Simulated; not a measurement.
# Single-point calculation, with input and output: Ag

Ag (Immm, 2 atoms in the cell), computed with DFT, PBE, plane waves, PAW, no spin polarisation.

The structure derives from a Materials Project entry. Some settings of this run were made unusual or wrong on purpose.

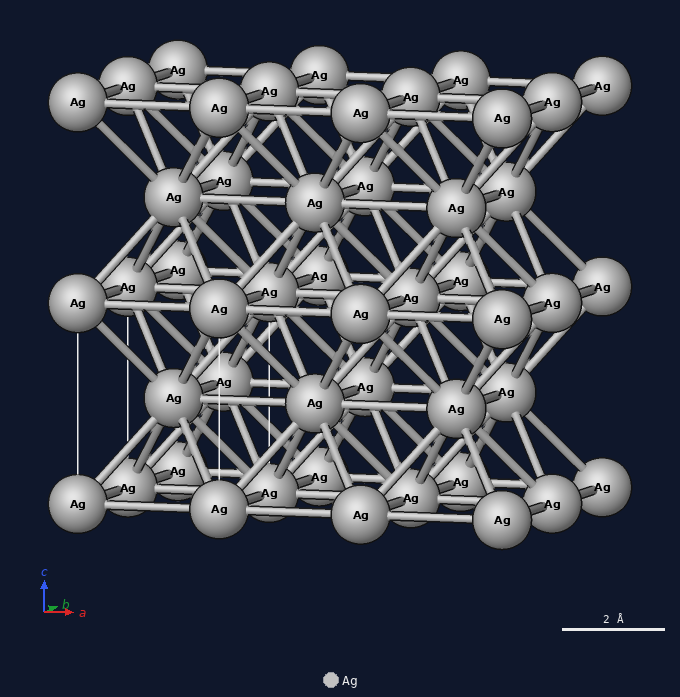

Fig. 1: The structure as given in the input (ball-and-stick view of the cell of the calculation, set on other vectors, repeated 3 × 2 × 2, seen slightly off an axis). Near neighbours in the crystal (not all of them lie inside the picture): Ag has 12 Ag at 2.92 to 3.06 Å.

## The input
```yaml
crystal:
  lattice:
    - [2.167067823, 2.167067823, 0.0]
    - [-2.0863816209, 2.0863816209, 0.0]
    - [0.0, 0.0, 3.9901233738]
  atoms:
    - { symbol: Ag, position: [0.0, 0.0, 0.0] }
    - { symbol: Ag, position: [0.5, 0.5, 0.5] }
basis:
  ecutwfc: 420
kpoints:
  mp_grid: { grid: [18, 18, 12] }
hamiltonian:
  xc: pbe
scf:
  occupations: { method: fixed }
  max_iter: 80
output:
  forces: true
  eigenvalues: true
  stress: true
```

Command:
```bash
dft run input.yaml --threads 1 --pin off --max-ram 2560MiB --backend cpu --events-out ev --progress --plain --runs-dir out
```

## The program's output
```
Engine: dft, x86_64-unknown-linux-gnu
Pseudopotentials: kind: paw
Pseudopotential: Ag, paw, valence charge 19, recommended cutoff 420 eV (normal), Ag.paw
Functional definition: PBE
  parameter kappa = 0.804
  parameter beta = 0.06672455060314922
  exchange = pbe_x(kappa = kappa, mu = beta*pi^2/3)
  correlation = pbe_c(beta = beta)
Crystal: 2 atoms, lattice volume = 36.081 Å³
Basis set: ecut = 420 eV, 683 PW (Γ), exchange–correlation on 48×40×54 points (8 copies of the dense FFT grid, shifted against one another)
Bands: 23, of which v1, the nominal top of the filled ones, is band 19 counted from 1 (18 counted from 0)
Symmetry: 16 space group operations
Space group: Immm (ITA 71), of the structure as read, at distance tolerance 3.3e-5 Å
k-points: 700 of 3888
Non-local potential: Ag, projectors of the file, l = 0: 3, l = 1: 2, l = 2: 2, l = 3: 1
PAW form: soft (Blöchl's): semilocal exchange-correlation on the pseudo side does not see the compensation charge
PAW one-centre angular grid: Ag, 590 points (default); XC on 64 Gauss nodes
Initial density: superposition of atomic densities (neutral atoms: chi_scale 0, normalization atom), corrected by the library's trained network
Initial wavefunctions: pseudopotential atomic-orbital guess
Functional: x = pbe(κ = 0.804, μ = 0.2195149727645171), c = pbe(β = 0.06672455060314922)
SCF iter   1: F=—  HF=-15180.226364 eV  |F-HF|=—  |Δ(HF+E_count)|=         —  Δρ=5.26e-3  dr2=8.51e-3  ethr=1.77e-3  ⟨swp⟩=4.0  Hψ=54767  notcnv=0  defer=1242
preconditioner: auto → none  [insulator: Δε(μ)=0.000 eV  Ē_g=12.341 eV  n_scr=14 (ndim 8)  ℏωp=29.0 eV  f_vac=0.000  ε∞_Penn≈6.5]
SCF iter   2: F=—  HF=-15180.224816 eV  |F-HF|=—  |Δ(HF+E_count)|=   1.55e-3  Δρ=2.34e-3  dr2=1.37e-3  ethr=2.24e-5  ⟨swp⟩=2.1  Hψ=30335  notcnv=0  defer=1186
SCF iter   3: F=—  HF=-15180.224514 eV  |F-HF|=—  |Δ(HF+E_count)|=   3.02e-4  Δρ=1.05e-3  dr2=3.60e-4  ethr=3.60e-6  ⟨swp⟩=2.5  Hψ=29293  notcnv=0  defer=1186
SCF iter   4: F=—  HF=-15180.224439 eV  |F-HF|=—  |Δ(HF+E_count)|=   7.45e-5  Δρ=1.59e-4  dr2=3.08e-6  ethr=9.48e-7  ⟨swp⟩=2.2  Hψ=24745  notcnv=0  defer=1013
SCF iter   5: F=—  HF=-15180.224417 eV  |F-HF|=—  |Δ(HF+E_count)|=   2.26e-5  Δρ=9.54e-6  dr2=9.09e-9  ethr=8.10e-9  ⟨swp⟩=2.7  Hψ=28267  notcnv=0
SCF iter   6: F=-15180.224417 eV  HF=-15180.224417 eV  |F-HF|=1.91e-10  |Δ(HF+E_count)|=   2.08e-7  Δρ=1.38e-6  dr2=2.49e-10  ethr=2.39e-11  ⟨swp⟩=3.4  Hψ=61144  notcnv=0
WARN: a fill by count may have filled part of one level: at k-index 13 the highest filled band, 12.850447 eV, and the lowest empty band, 12.850447 eV, stand 0.000e0 eV apart, within the solve's uncertainty, 3.162e-4 eV. If they are one level, whatever splits it, however little, can move the result. A smearing (`scf.occupations.method` with a `width`) well over the split that the run's distortions make, where the deck can take one, can fill the level evenly. On an open shell (a free atom, a radical) an even fill, a smearing's or one that the run's symmetry operations hold, can lie tenths of an eV above a state that splits the level, and an energy difference taken against it is then off by as much. To look for that state on an open shell, re-run with `crystal.symmetry.detect: false`, without `crystal.symmetry.time_reversal: true` (on a non-collinear deck from a starting moment too), where the deck allows it, and compare the energies; that run can end on one of several states, or fail to converge. If the gap is true, a tighter SCF threshold (`scf.convergence.dr2_threshold`, or `saddle.dr2_threshold`, `phonons.dr2_threshold` by `fd` or `hamiltonian.hubbard.lr.dr2_threshold` where that key governs the SCF) lowers that uncertainty; where it stays it is the eigensolver's: a larger `scf.n_extra_bands` or, on support functions, `scf.eigensolver.kind: davidson` lowers it. See `scf.occupations.method`, Limitations, in the input reference
SCF 1 converged in 6 iterations: F = -15180.224417 eV  dr2 = 2.49e-10
  greatest PAW one-centre occupation: 1.000 electrons in one spin orbital (limit 2), on the Ag atom at site 1 (counted from 0), in its partial waves of l = 0
SCF converged after 6 iterations
Free energy (F): -15180.224417 eV
Harris-Foulkes:  -15180.224417 eV  (|F-HF|=1.91e-10)
Internal energy: -15180.224417 eV  (E = F + TS)
E sigma→0 (E₀):  -15180.224417 eV
Fermi energy:    21.767180 eV
--- Per-component energies (eV) ---
  E_band       = -510.188345
  E_kinetic    = 1053.717010
  E_local      = -4562.313717  (includes V_loc(G=0)·N_el)
  E_nonlocal   = 160.039605
  E_hartree    = 2064.880595
  E_xc         = -369.195517
  E_vxc        = -469.056831  (∫ρ·V_xc dr)
  E_paw        = -7803.657066  (= ΣΔE_a)
  E_vpaw       = -822.335387  (= ΣTr[D̂ρ^β])
  E_aug_tail   = 0.000639  (compensation charges beyond the density's cutoff)
  E_ewald      = -5723.695965
  E_smearing   = -0.000000  (= −TS)
  E_closure    = 0.000000  (closes the sum)
  Σ components = -15180.224417   (vs F -15180.224417, Δ=0.00e0)
--- Forces (eV/Å), atoms counted from 1 ---
  atom   1  Ag    -0.00000000    -0.00000000     0.00000000
  atom   2  Ag     0.00000000     0.00000000     0.00000000
  max |Σ_I F_I| component: 4.93e-30 eV/Å
--- Stress (GPa, compression-positive) ---
        4.036512      -1.802441       0.000000
       -1.802441       4.036512       0.000000
        0.000000       0.000000      -3.279325
  P = ⅓ Tr σ = 1.5979 GPa (15.979 kbar)
--- Band table (eV; the first three rows and the last of 700) ---
  k-point 0: bands = ["-75.7583", "-75.7385", "-39.3249", "-39.2155", "-39.2012", "-39.1969", "-39.1505", "-39.1429", "8.7393", "10.0003", "10.1600", "11.2678", "11.4881", "11.7339", "12.2671", "12.5783", "13.1487", "13.3356", "13.3536", "18.4903", "23.4453", "25.1281", "26.4091"]
  k-point 1: bands = ["-75.7579", "-75.7388", "-39.3229", "-39.2144", "-39.2002", "-39.1991", "-39.1516", "-39.1439", "8.8154", "10.0315", "10.1848", "11.2931", "11.5111", "11.7041", "12.2812", "12.5525", "13.1327", "13.2914", "13.3016", "17.9693", "24.0804", "25.2660", "26.5417"]
  k-point 2: bands = ["-75.7569", "-75.7398", "-39.3167", "-39.2111", "-39.2058", "-39.1973", "-39.1548", "-39.1468", "9.0395", "10.1205", "10.2587", "11.3688", "11.5799", "11.6174", "12.3228", "12.4798", "13.0860", "13.1546", "13.1656", "16.8557", "25.5347", "25.6692", "26.9314"]
  k-point 699: bands = ["-75.7419", "-75.7419", "-39.2530", "-39.2530", "-39.2349", "-39.2349", "-39.2190", "-39.2190", "10.8110", "10.8110", "11.1726", "11.1726", "11.2834", "11.2834", "12.4361", "12.4361", "13.2301", "13.2301", "21.7672", "21.7672", "21.9970", "21.9970", "22.3580"]
```

## What the run reported

| quantity | value |
| --- | --- |
| outcome | converged |
| space group (tolerance 0.01 Å) | Immm (71) |
| electrons treated | 38 |
| free energy | −15180.2244 eV |
| Fermi energy | 21.767 eV |
| gap on the k-point mesh | none (metallic) |
| pressure | 1.60 GPa |
| largest force (length of the vector) | under 0.001 eV/Å |
| hardware | 1 thread of Intel Xeon (Granite Rapids), 176 GiB of memory available, shared host |
| wall time | 20 s |
| peak memory | 0.66 GiB |

## Diagnosis

The input was spoiled on purpose: fixed occupations whatever the gap (`scf.occupations`). Fixed occupations are valid only where a gap stays open. The program still converged, but the numbers can't be taken as results for the intended system. Notes on the run: filled and empty bands overlap.
